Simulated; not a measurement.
# Cost against accuracy in the optics of SrCl2

Settings are changed, step by step, from a base run on SrCl2.

Main program and level: unnamed code; DFT, PBE, plane-wave PAW, default files, scalar-relativistic, independent-particle optical response without local fields.

## 1. Starting point

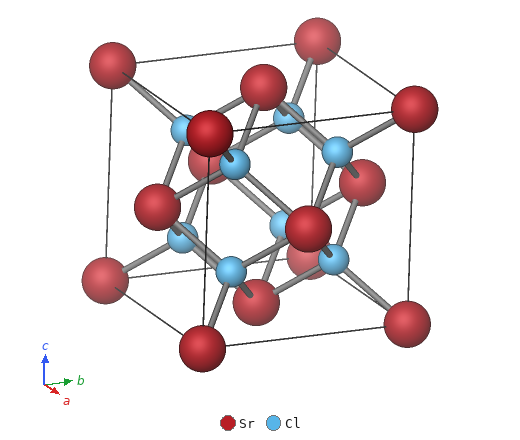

The cell as given, slightly off an axis (strontium red, chlorine blue). This picture shows the conventional cell, with its axes. Some periodic images of atoms are drawn too.

## 2. Spectrum

The spectrum is a sum over vertical transitions between filled and empty bands at the fixed density, so many empty bands are needed.

Contents of input.yaml:

```yaml
crystal:
  lattice:
    - [0.0, 3.48835, 3.48835]
    - [3.48835, 0.0, 3.48835]
    - [3.48835, 3.48835, 0.0]
  atoms:
    - { symbol: Sr, position: [0.0, 0.0, 0.0] }
    - { symbol: Cl, position: [0.75, 0.75, 0.75] }
    - { symbol: Cl, position: [0.25, 0.25, 0.25] }
kpoints:
  mp_grid: { grid: [6, 6, 6] }
scf:
  occupations: { method: fixed }
hamiltonian:
  xc: pbe
  pseudopotentials: { kind: paw }
output:
  optics:
    e_range: [0, 22]
    de: 0.05
    sigma: 0.15
    nscf_kmesh: { grid: [8, 8, 8] }
    bands: { spectra_wanted_up_to: 22 }
```

The run is started by

```console
$ dft run input.yaml --threads 4 --pin off --max-ram 8192MiB --backend cpu --events-out ev --progress --plain --runs-dir out
```

Numbers of over 12 decimals in the logs are rounded to 6 here.

The program printed:

```text
[...]
Crystal: 3 atoms, lattice volume = 84.897 Å³
Basis set: ecut = 420 eV, 1639 PW (Γ)
Bands: 16, of which v1, the nominal top of the filled ones, is band 12 counted from 1 (11 counted from 0)
[...]
Space group: Fm-3m (ITA 225), of the structure as read, at distance tolerance 4.4e-5 Å
k-points: 16 of 216
[...]
preconditioner: auto → none  [insulator: Δε(μ)=5.343 eV  Ē_g=14.081 eV  n_scr=14 (ndim 8)  ℏωp=18.9 eV  f_vac=0.093  ε∞_Penn≈2.8]
[...]
SCF 1 converged in 9 iterations: F = -5710.724833 eV  dr2 = 3.68e-12
[...]
SCF converged after 9 iterations
Free energy (F): -5710.724833 eV
[...]
Fermi energy:    3.098774 eV
[...]
(head of the table of spectra)
# eps_inf(xx yy zz) = 3.214327 3.214327 3.214327
# eps_inf_bands = all
# eps_inf_summed_bands(xx yy zz) = 3.206145 3.206145 3.206145
# eps_inf_completed(xx yy zz) = 3.214327 3.214327 3.214327
# k_sum = mesh_cells
# eps2_relative_error = 0.0043
# eps_inf_relative_error = 0.0039
# f_sum_n_eff(xx yy zz) = 20.260231 20.260231 20.260231 of n_electrons = 24.000000
# f_sum_n_eff_momentum_only(xx yy zz) = 25.935296 25.935296 25.935296
# n_bands = 56
# n_bands_set_by = photon_energy
# valid_up_to_ev = 31.341726
# evaluated_top_ev = 67.750000
# all_electron_strengths = true
# band_completion = completed
# lanczos_steps = 5
# wanted_up_to_ev = 22.000000
# change_inside_cells = 0.0000 (estimated)
```

Wall time 2.6 s (4 threads of AMD EPYC 9R45, shared host); peak memory 0.79 GiB; 9.3 s of CPU time.

Numbers from this step:

- electronic dielectric constant ε∞, mean over x, y and z (by symmetry where fewer were run): 3.214
- absorption onset, first axis (α over 10⁴ cm⁻¹, or the direct gap if that lies higher): 5.657 eV
- main peak of Im epsilon, first axis: 7.604 eV
- centre of weight of the strongest loss peak in the window: 17.18 eV
- least direct gap on the mesh: 5.508 eV
- bands summed: 56
- spectra valid up to: 31.34 eV
- program's estimate of the k-sum error in Im epsilon: 0.43 %
- electrons in the f-sum: 20.26

The Im ε, any direction has structure finer than the step of the table below, so its rows give means over 1 eV, whole bins alone (the curve runs from 0 to 22 eV). Peaks (eV: height): 7.6: 8.86, 9.6: 4.94, 21.2: 2.26.

The Im ε, any direction by photon energy; means over each step:

```
photon energy (eV)  Im ε, any direction
                 5               2.8e-4
                 6                0.598
                 7                 3.66
                 8                 6.75
                 9                 3.54
                10                 3.16
                11                 1.95
                12                 2.45
                13                 2.21
                14                 1.81
                15                 1.70
                16                 1.10
                17                0.618
                18                0.502
                19                0.422
                20                0.401
                21                 1.30
```

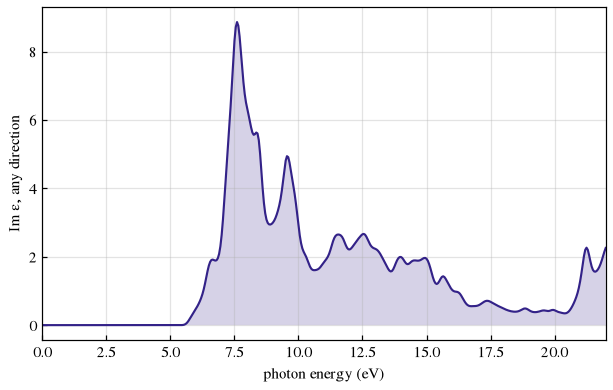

Im ε, any direction, plotted against photon energy.

## 3. Sum at the mesh points, 8×8×8

Without k·p interpolation the sum runs over the mesh points alone, as most programs do it; it is cheaper and noisier.

Changes to input.yaml since step 2:

```diff
@@ -22,2 +22,3 @@
     nscf_kmesh: { grid: [8, 8, 8] }
+    kdotp_interpolation: "off"
     bands: { spectra_wanted_up_to: 22 }
```

The program printed:

```text
[...]
Crystal: 3 atoms, lattice volume = 84.897 Å³
Basis set: ecut = 420 eV, 1639 PW (Γ)
Bands: 16, of which v1, the nominal top of the filled ones, is band 12 counted from 1 (11 counted from 0)
[...]
k-points: 16 of 216
[...]
SCF 1 converged in 9 iterations: F = -5710.724833 eV  dr2 = 3.68e-12
[...]
SCF converged after 9 iterations
Free energy (F): -5710.724833 eV
[...]
Fermi energy:    3.098774 eV
[...]
(head of the table of spectra)
# eps_inf(xx yy zz) = 3.214731 3.214731 3.214731
# eps_inf_bands = all
# eps_inf_summed_bands(xx yy zz) = 3.206549 3.206549 3.206549
# eps_inf_completed(xx yy zz) = 3.214731 3.214731 3.214731
# k_sum = mesh_points (output.optics.kdotp_interpolation: off)
# eps_inf_relative_error = 0.0037
# f_sum_n_eff(xx yy zz) = 20.263046 20.263046 20.263046 of n_electrons = 24.000000
# f_sum_n_eff_momentum_only(xx yy zz) = 25.939909 25.939909 25.939909
# n_bands = 56
# n_bands_set_by = photon_energy
# valid_up_to_ev = 31.341726
# evaluated_top_ev = 67.500000
# all_electron_strengths = true
# band_completion = completed
# lanczos_steps = 5
# wanted_up_to_ev = 22.000000
```

Run time: 1.5 s. Hardware: 4 threads; peak memory 0.45 GiB; 5.1 s of CPU time.

This step gave:

| Property | Result |
| --- | --- |
| electronic dielectric constant ε∞, mean over x, y and z (by symmetry where fewer were run) | 3.215 |
| centre of weight of the strongest loss peak in the window | 17.16 eV |

The sum runs over mesh points 0.19 Å⁻¹ apart with no interpolation, so peaks are partly noise of the mesh and static values carry its error.

The Im ε has structure finer than the step of the table below, so its rows give means over 1 eV, whole bins alone (the curve runs from 0 to 22 eV). Peaks (eV: height): base run 7.6: 8.86, 9.6: 4.94, 21.2: 2.26; sum at the mesh points, 8×8×8 7.6: 9.20, 9.6: 4.79, 11.7: 3.00, 13.9: 2.41.

The runs together. The Im ε by photon energy; means over each step:

```
photon energy (eV)  base run  sum at the mesh points, 8×8×8
                 4         0                              0
                 5    2.8e-4                        0.00141
                 6     0.598                          0.575
                 7      3.66                           3.66
                 8      6.75                           6.78
                 9      3.54                           3.56
                10      3.16                           3.14
                11      1.95                           1.90
                12      2.45                           2.53
                13      2.21                           2.22
                14      1.81                           1.76
                15      1.70                           1.71
                16      1.10                           1.10
                17     0.618                          0.621
                18     0.502                          0.513
                19     0.422                          0.418
                20     0.401                          0.399
                21      1.30                           1.30
```

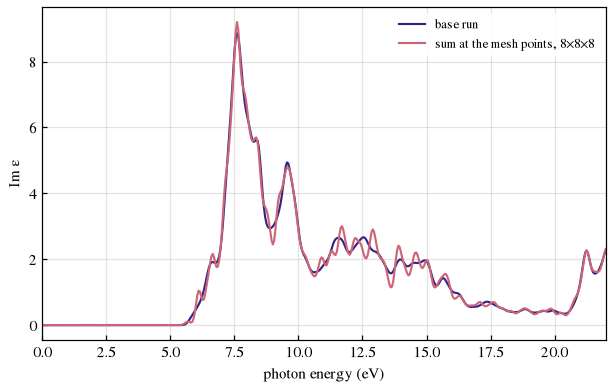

Im ε against photon energy.

ε∞ stays at 3.21, the least direct gap stays at 5.51 eV and the centre of weight of the strongest loss peak stays at 17.2 eV, in 58 % of the base run's time.

## 4. Norm-conserving files

Against step 2, at the same geometry, the potentials and the cutoff change.

Another family of potentials for the same physics.

This step: DFT, PBE, plane waves, norm-conserving files, scalar-relativistic, independent-particle optical response without local fields.

Changes to input.yaml since step 3:

```diff
@@ -15,3 +15,3 @@
   xc: pbe
-  pseudopotentials: { kind: paw }
+  pseudopotentials: { kind: nc }
 output:
@@ -22,3 +22,2 @@
     nscf_kmesh: { grid: [8, 8, 8] }
-    kdotp_interpolation: "off"
     bands: { spectra_wanted_up_to: 22 }
```

The cutoff isn't typed and follows the default for these files.

The program printed:

```text
[...]
Crystal: 3 atoms, lattice volume = 84.897 Å³
Basis set: ecut = 925.187132 eV, 5521 PW (Γ)
Bands: 16, of which v1, the nominal top of the filled ones, is band 12 counted from 1 (11 counted from 0)
[...]
k-points: 16 of 216
[...]
SCF 1 converged in 7 iterations: F = -1831.513382 eV  dr2 = 1.01e-8
[...]
SCF converged after 7 iterations
Free energy (F): -1831.513382 eV
[...]
Fermi energy:    3.144556 eV
[...]
(head of the table of spectra)
# eps_inf(xx yy zz) = 3.224306 3.224306 3.224306
# eps_inf_bands = all
# eps_inf_summed_bands(xx yy zz) = 3.218111 3.218111 3.218111
# eps_inf_completed(xx yy zz) = 3.224306 3.224306 3.224306
# k_sum = mesh_cells
# eps2_relative_error = 0.0044
# eps_inf_relative_error = 0.0040
# f_sum_n_eff(xx yy zz) = 20.565842 20.565842 20.565842 of n_electrons = 24.000000
# f_sum_n_eff_momentum_only(xx yy zz) = 24.818281 24.818281 24.818281
# n_bands = 57
# n_bands_set_by = photon_energy
# valid_up_to_ev = 31.357919
# evaluated_top_ev = 68.350000
# band_completion = completed
# lanczos_steps = 6
# wanted_up_to_ev = 22.000000
# change_inside_cells = 0.0000 (estimated)
```

It took 4.3 s on 4 threads; peak memory 1.1 GiB; 16 s of CPU time.

This step gave:

```
electronic dielectric constant ε∞, mean over x, y and z (by symmetry where fewer were run) : 3.224
main peak of Im epsilon, first axis                                                        : 7.607 eV
centre of weight of the strongest loss peak in the window                                  : 17.20 eV
least direct gap on the mesh                                                               : 5.512 eV
bands summed                                                                               : 57
spectra valid up to                                                                        : 31.36 eV
program's estimate of the k-sum error in Im epsilon                                        : 0.44 %
electrons in the f-sum                                                                     : 20.57
```

The Im ε has structure finer than the step of the table below, so its rows give means over 1 eV, whole bins alone (the curve runs from 0 to 22 eV). Peaks (eV: height): base run 7.6: 8.86, 9.6: 4.94, 21.2: 2.26; norm-conserving files 7.6: 8.85, 9.6: 4.95, 12.6: 2.69, 21.2: 2.30.

The runs together. Im ε against photon energy; means over each step:

| photon energy (eV) | base run | norm-conserving files |
| --- | --- | --- |
| 5 | 2.8e-4 | 2.8e-4 |
| 6 | 0.598 | 0.591 |
| 7 | 3.66 | 3.63 |
| 8 | 6.75 | 6.76 |
| 9 | 3.54 | 3.55 |
| 10 | 3.16 | 3.18 |
| 11 | 1.95 | 1.95 |
| 12 | 2.45 | 2.47 |
| 13 | 2.21 | 2.24 |
| 14 | 1.81 | 1.83 |
| 15 | 1.70 | 1.73 |
| 16 | 1.10 | 1.12 |
| 17 | 0.618 | 0.633 |
| 18 | 0.502 | 0.517 |
| 19 | 0.422 | 0.433 |
| 20 | 0.401 | 0.412 |
| 21 | 1.30 | 1.31 |

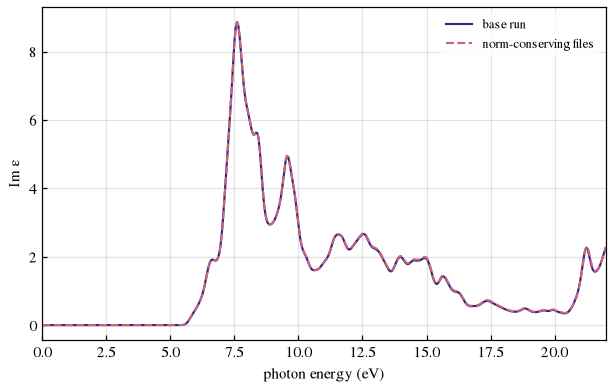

Im ε, plotted against photon energy.

ε∞ goes from 3.21 to 3.22, the least direct gap stays at 5.51 eV, the onset stays at 5.66 eV and the main peak hardly moves (7.604 to 7.607 eV), at 1.7 times the base run's time.

## 5. All-electron LAPW

An all-electron basis checks the pseudopotential approximation; it sums at mesh points, without interpolation.

This step: DFT, PBE, all-electron LAPW, scalar-relativistic, independent-particle optical response without local fields.

Changes to input.yaml since step 4:

```diff
@@ -15,3 +15,3 @@
   xc: pbe
-  pseudopotentials: { kind: nc }
+  pseudopotentials: { kind: all_electron, lapw: {} }
 output:
```

The program printed:

```text
[...]
Crystal: 3 atoms, lattice volume = 84.897 Å³
Basis set: ecut = 181.762457 eV, 459 PW (Γ), exchange–correlation at level 2
Bands: 34, of which v1, the nominal top of the filled ones, is band 28 counted from 1 (27 counted from 0)
[...]
k-points: 16 of 216
[...]
SCF 1 converged in 9 iterations: F = -111642.679232 eV  dr2 = 1.12e-13
[...]
SCF converged after 9 iterations
Free energy (F): -111642.679232 eV
[...]
Fermi energy:    4.013717 eV
[...]
(head of the table of spectra)
# eps_inf(xx yy zz) = 3.208030 3.208030 3.208030
# eps_inf_bands = summed_not_served
# eps_inf_summed_bands(xx yy zz) = 3.208030 3.208030 3.208030
# eps_inf_relative_error = 0.0035
# f_sum_n_eff(xx yy zz) = 22.886174 22.886174 22.886174 of n_electrons = 56.000000
# n_bands = 77
# n_bands_set_by = photon_energy
# valid_up_to_ev = 34.098219
# evaluated_top_ev = 285.200000
```

It took 3 s on 4 threads; peak memory 0.49 GiB.

Numbers from this step:

```
electronic dielectric constant ε∞, mean over x, y and z (by symmetry where fewer were run) : 3.208
centre of weight of the strongest loss peak in the window                                  : 17.17 eV
least direct gap on the mesh                                                               : 5.509 eV
bands summed                                                                               : 77
spectra valid up to                                                                        : 34.10 eV
electrons in the f-sum                                                                     : 22.89
```

The sum runs over mesh points 0.19 Å⁻¹ apart with no interpolation, so peaks are partly noise of the mesh and static values carry its error.

The Im ε has structure finer than the step of the table below, so its rows give means over 1 eV, whole bins alone (the curve runs from 0 to 22 eV). Peaks (eV: height): base run 7.6: 8.86, 9.6: 4.94, 21.2: 2.26; all-electron LAPW 7.6: 9.20, 9.6: 4.79, 11.7: 3.00, 13.9: 2.41.

The runs together. Im ε against photon energy; means over each step:

```csv
photon energy (eV),base run,all-electron LAPW
4,0,0
5,2.8e-4,0.00141
6,0.598,0.574
7,3.66,3.65
8,6.75,6.78
9,3.54,3.56
10,3.16,3.14
11,1.95,1.91
12,2.45,2.53
13,2.21,2.21
14,1.81,1.76
15,1.70,1.70
16,1.10,1.10
17,0.618,0.621
18,0.502,0.512
19,0.422,0.418
20,0.401,0.399
21,1.30,1.30
```

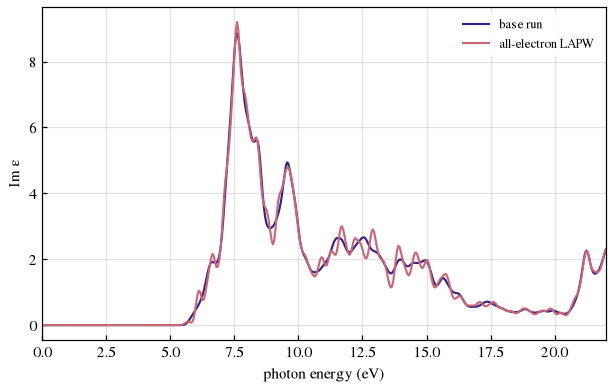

Im ε, plotted against photon energy.

ε∞ stays at 3.21, the least direct gap stays at 5.51 eV and the centre of weight of the strongest loss peak stays at 17.2 eV, at about the same cost. This run lacks the estimate for the higher bands; the summed bands alone gave 3.21 in the other. Part of this change is the error of a sum at mesh points without interpolation, not the method.

## 6. Runs side by side

Times are for 4 threads of AMD EPYC 9R45, shared host. The runs compared:

```csv
no.,run,"electronic dielectric constant ε∞, mean over x, y and z (by symmetry where fewer were run)",centre of weight of the strongest loss peak in the window (eV),least direct gap on the mesh (eV),time,memory (GiB)
1,spectrum,3.214,17.18,5.508,2.6 s,0.79
2,"sum at the mesh points, 8×8×8 (k not converged)",3.215,17.16,5.508,1.5 s,0.45
3,norm-conserving files,3.224,17.20,5.512,4.3 s,1.1
4,all-electron LAPW (k not converged),3.208,17.17,5.509,3 s,0.49
```

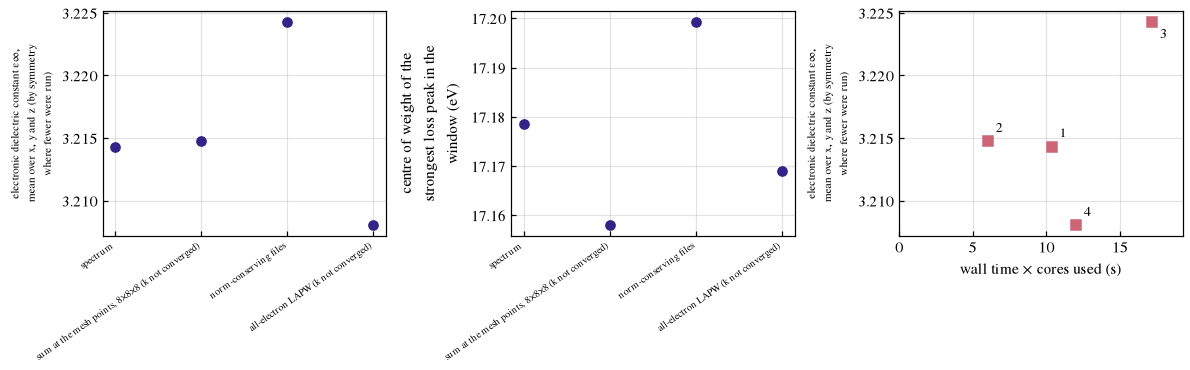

The series as plots; the last panel sets the first result against cost, with the runs numbered as in the table.

## 7. Outcome

| Item | Value |
| --- | --- |
| electronic dielectric constant ε∞, mean over x, y and z (by symmetry where fewer were run) (independent particles) | 3.21 |
| absorption onset, first axis (α over 10⁴ cm⁻¹, or the direct gap if that lies higher) | 5.66 eV |
| main peak of Im epsilon, first axis | 7.60 eV |
| centre of weight of the strongest loss peak in the window, first axis | 17.2 eV |

In words: ε∞ changes by under 1 % in “norm-conserving files”, “all-electron LAPW” and “sum at the mesh points, 8×8×8”. The absorption coefficient passes 10⁴ cm⁻¹ at 5.66 eV, in the ultraviolet, so the visible is passed. Excitons and phonon-assisted transitions are missing, and so are local fields; PBE gaps are as a rule too small, which pulls the onset down and ε∞ up. In the base run ε includes the program's bounded estimate of what the bands above those summed add.

[Logs are printed without paths, hosts, clocks, repeated set-up lines and the standing remarks that a program may print on its own settings, such as how far it seeks lower states.]

[Hosts, paths, dates, database ids (printed as entryN), source tags and the programs' standing remarks are cut or masked in the printed files.]
